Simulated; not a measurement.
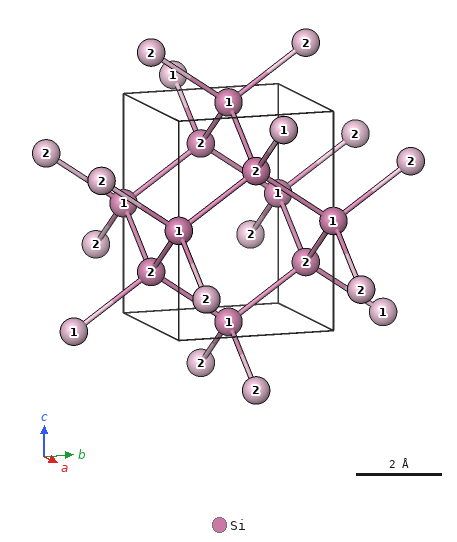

Fig. 1: The structure as given in the input (ball-and-stick view of the cell 2 times as large as that of the calculation, set on its symmetry axes, seen slightly off an axis; neighbours outside the cell are drawn fainter; atoms are numbered from 1 in the order of the input). Near neighbours in the crystal (not all of them lie inside the picture): Si has 4 Si at 2.35 Å.

# Run report: Si, single-point calculation

The run: single-point calculation of Si (I4₁/amd, 2 atoms in the cell). Method and program: DFT r2SCAN, scalar-relativistic, plane waves, PAW, no spin polarisation.

The structure derives from an entry of the Crystallography Open Database. It belongs to a series of runs on one base structure; here: ratio of the length along z to the lengths across it x 0.96, volume and fractional coordinates fixed. Figures and captions count atoms from 1; the log counts them from 0 in places.

Input file
```yaml
crystal:
  lattice:
    - [0.0, 2.7526728422, 2.6425659285]
    - [2.7526728422, 0.0, 2.6425659285]
    - [2.7526728422, 2.7526728422, 0.0]
  atoms:
    - { symbol: Si, position: [0.5, 0.5, 0.5] }
    - { symbol: Si, position: [0.75, 0.75, 0.75] }
basis:
  ecutwfc: 500
kpoints:
  mp_grid: { grid: [12, 12, 12] }
hamiltonian:
  xc: r2scan
scf:
  occupations: { method: gaussian, width: 0.05 }
output:
  forces: true
  stress: true
  eigenvalues: true
  write_density: true
  write_potential: true
  elf: true
  volumetric_format: npy
```

Run on 1 thread of Intel Xeon (Sapphire Rapids), 176 GiB of memory available, shared host.

Command:
```bash
dft run input.yaml --threads 1 --pin off --max-ram 2560MiB --backend cpu --events-out ev --progress --plain --runs-dir out
```

What the program printed
```
Engine: dft, x86_64-unknown-linux-gnu
Pseudopotentials: kind: paw
Pseudopotential: Si, paw, valence charge 4, recommended cutoff 500 eV (meta_gga), Si.paw
Functional definition: r2SCAN
  parameter k0 = 0.174
  parameter k1 = 0.065
  parameter a1 = 4.9479
  exchange = r2scan_x(k0 = k0, k1 = k1, a1 = a1)
  correlation = r2scan_c
Crystal: 2 atoms, lattice volume = 40.047 Å³
Basis set: ecut = 500 eV, 993 PW (Γ), exchange–correlation on 120×120×120 points (64 copies of the dense FFT grid, shifted against one another)
Bands: 8, of which v1, the nominal top of the filled ones, is band 4 counted from 1 (3 counted from 0)
Symmetry: 16 space group operations
Space group: I41/amd (ITA 141), of the structure as read, at distance tolerance 3.4e-5 Å
k-points: 163 of 1728
Non-local potential: Si, projectors of the file, l = 0: 2, l = 1: 2, l = 2: 2
PAW form: soft (Blöchl's): semilocal exchange-correlation on the pseudo side does not see the compensation charge
PAW frozen core: Si, regenerated for the run's functional (the file was generated under x = pbe(κ = 0.804, μ = 0.2195149727645171), c = pbe(β = 0.06672455060314922))
PAW one-centre angular grid: Si, 302 points (default); XC on 160 Gauss nodes
Initial density: superposition of atomic densities (neutral atoms: chi_scale 0, normalization atom), corrected by the library's trained network
Initial wavefunctions: pseudopotential atomic-orbital guess
Functional: x = r2scan, c = r2scan; τ floored in thin density (d = 2e-4 eV/Å³)
SCF iter   1: F=—  HF=-1278.103024 eV  |F-HF|=—  |Δ(HF+E_count)|=         —  Δρ=3.16e-3  dr2=2.94e-3  dr2_τ=1.24e-2  ethr=1.77e-3  ⟨swp⟩=6.1  Hψ=12181  notcnv=0
preconditioner: auto → none  [insulator: Δε(μ)=0.273 eV  Ē_g=10.071 eV  σ=0.050 eV  W_gap=1.00  n_scr=8 (ndim 8)  ℏωp=16.6 eV  f_vac=0.000  D(μ)=0.00/eV (n_scr^D=0)  ε∞_Penn≈3.7]
SCF iter   2: F=—  HF=-1278.118518 eV  |F-HF|=—  |Δ(HF+E_count)|=   1.55e-2  Δρ=1.86e-3  dr2=9.24e-4  dr2_τ=4.85e-6  ethr=3.67e-5  ⟨swp⟩=2.0  Hψ=3910  notcnv=0
SCF iter   3: F=—  HF=-1278.118484 eV  |F-HF|=—  |Δ(HF+E_count)|=   3.47e-5  Δρ=2.60e-4  dr2=1.68e-5  dr2_τ=6.18e-7  ethr=1.15e-5  ⟨swp⟩=1.8  Hψ=1580  notcnv=0
SCF iter   4: F=—  HF=-1278.118494 eV  |F-HF|=—  |Δ(HF+E_count)|=   1.05e-5  Δρ=4.96e-5  dr2=3.79e-7  dr2_τ=5.55e-9  ethr=2.10e-7  ⟨swp⟩=2.1  Hψ=1956  notcnv=0
iter 5 did not close the SCF: its close was put off for the readings that it lacked (scf_convergence_deferred on its scf_iter line)
SCF iter   5: F=-1278.118495 eV  HF=-1278.118495 eV  |F-HF|=1.91e-8  |Δ(HF+E_count)|=   7.21e-7  Δρ=1.12e-5  dr2=2.58e-8  dr2_τ=2.32e-10  ethr=4.74e-9  ⟨swp⟩=2.0  Hψ=1956  notcnv=0
SCF iter   6: F=-1278.118495 eV  HF=-1278.118495 eV  |F-HF|=2.00e-10  |Δ(HF+E_count)|=   2.15e-8  Δρ=1.27e-6  dr2=3.26e-10  dr2_τ=1.56e-12  ethr=3.22e-10  ⟨swp⟩=5.5  Hψ=6729  notcnv=0
SCF 1 converged in 6 iterations: F = -1278.118495 eV  dr2 = 3.26e-10
  greatest PAW one-centre occupation: 0.644 electrons in one spin orbital (limit 2), on the Si atom at site 1 (counted from 0), in its partial waves of l = 0
```

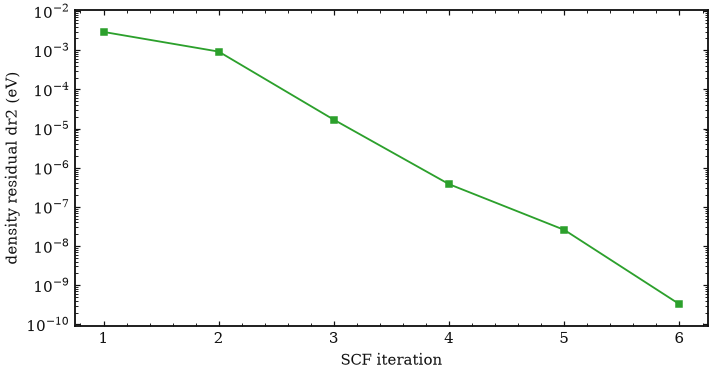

Fig. 2: Convergence of the self-consistent field: density residual dr2 against the SCF iteration. The residual falls at every step.

```
SCF converged after 6 iterations
Free energy (F): -1278.118495 eV
Harris-Foulkes:  -1278.118495 eV  (|F-HF|=2.00e-10)
Internal energy: -1278.118495 eV  (E = F + TS)
E sigma→0 (E₀):  -1278.118495 eV
Fermi energy:    6.502750 eV
--- Per-component energies (eV) ---
  E_band       = 6.891732
  E_kinetic    = 81.033599
  E_local      = -53.223214  (includes V_loc(G=0)·N_el)
  E_nonlocal   = 50.088237
  E_hartree    = 14.860957
  E_xc         = -103.110372
  E_vxc        = -99.621170  (∫ρ·V_xc dr)
  E_paw        = -1039.034963  (= ΣΔE_a)
  E_vpaw       = -5.004447  (= ΣTr[D̂ρ^β])
  E_aug_tail   = 0.000009  (compensation charges beyond the density's cutoff)
  E_vtau       = 3.896793  (kinetic-family band-sum trace: ∫τ·v_τ [+ j·A + Jᵃ·Aᵃ] dr)
  E_ewald      = -228.579881
  E_core_change = -0.152866  (= ΣΔE_core)
  E_smearing   = -0.000000  (= −TS)
  E_closure    = 0.000000  (closes the sum)
  Σ components = -1278.118495   (vs F -1278.118495, Δ=0.00e0)
--- Forces (eV/Å), atoms counted from 1 ---
  atom   1  Si     0.00000000     0.00000000     0.00000000
  atom   2  Si     0.00000000     0.00000000     0.00000000
  max |Σ_I F_I| component: 4.16e-17 eV/Å
--- Stress (GPa, compression-positive) ---
       -0.683759       0.000000       0.000000
        0.000000      -0.683759       0.000000
        0.000000       0.000000       3.377115
  P = ⅓ Tr σ = 0.6699 GPa (6.699 kbar)
--- Band table (eV; the first three rows and the last of 163) ---
  k-point 0: bands = ["-6.3792", "6.0594", "6.0594", "6.3530", "8.7956", "8.9620", "8.9620", "10.1105"]
  k-point 1: bands = ["-6.2833", "5.2684", "5.8984", "6.1267", "8.9346", "9.1545", "9.1816", "10.7351"]
  k-point 2: bands = ["-5.9986", "3.6984", "5.5510", "5.8108", "8.7790", "9.5940", "9.6109", "12.1729"]
  k-point 162: bands = ["-1.8399", "-1.8399", "2.9271", "2.9271", "6.8359", "6.8359", "16.9633", "16.9633"]
```

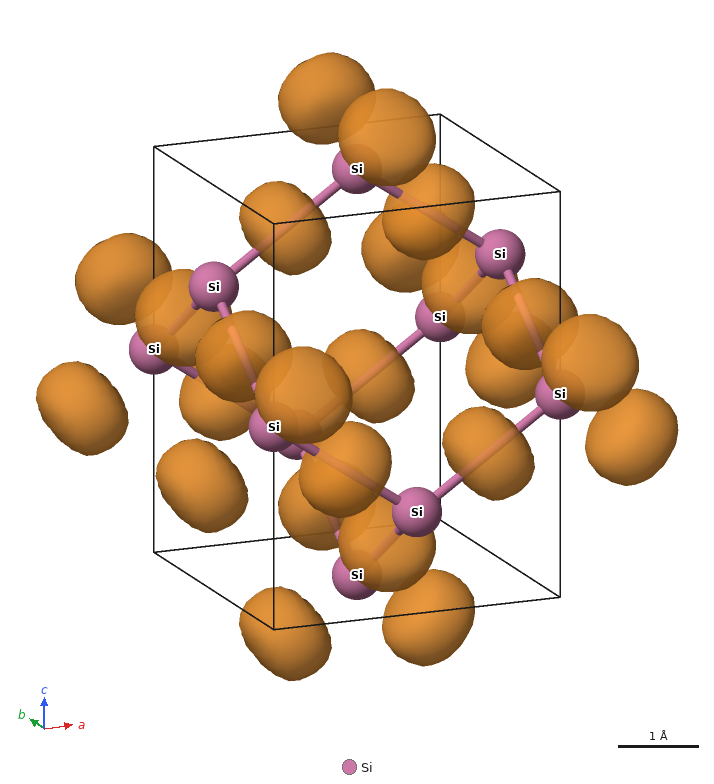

Fig. 3: Isosurface of the ELF at 0.85 (orange), seen slightly off an axis. Core shells and regions of very low density are left out. Sticks mark near contacts. The outline is the cell set on symmetry axes. Along the contacts the grid gives the following. Si–Si (2.35 Å): the ELF peaks at about 0.95 between the atoms (localised, shared-pair bonding). Core electrons are frozen (PAW), so the fields are smoothed inside the atomic spheres.

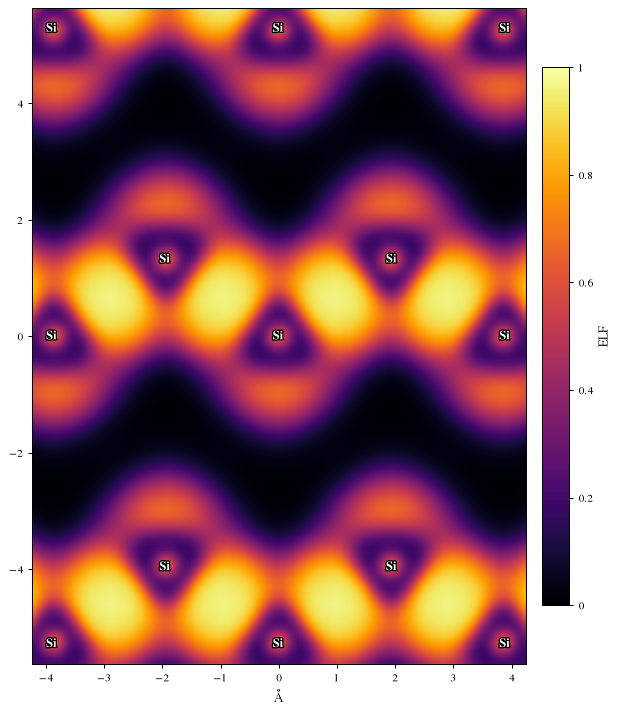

Fig. 4: ELF on the (100) plane of the conventional cell. Atoms in the plane: Si. Si–Si (2.35 Å): the ELF peaks at about 0.95 between the atoms, which marks a shared electron pair.

Key numbers

| quantity | value |
| --- | --- |
| outcome | converged |
| space group (tolerance 0.01 Å) | I4₁/amd (141) |
| electrons treated | 8 |
| free energy | −1278.1185 eV |
| Fermi energy | 6.503 eV |
| gap on the k-point mesh | 0.30 eV |
| pressure | 0.67 GPa |
| largest force (length of the vector) | under 0.001 eV/Å |
| wall time | 6.7 s |
| peak memory | 0.49 GiB |
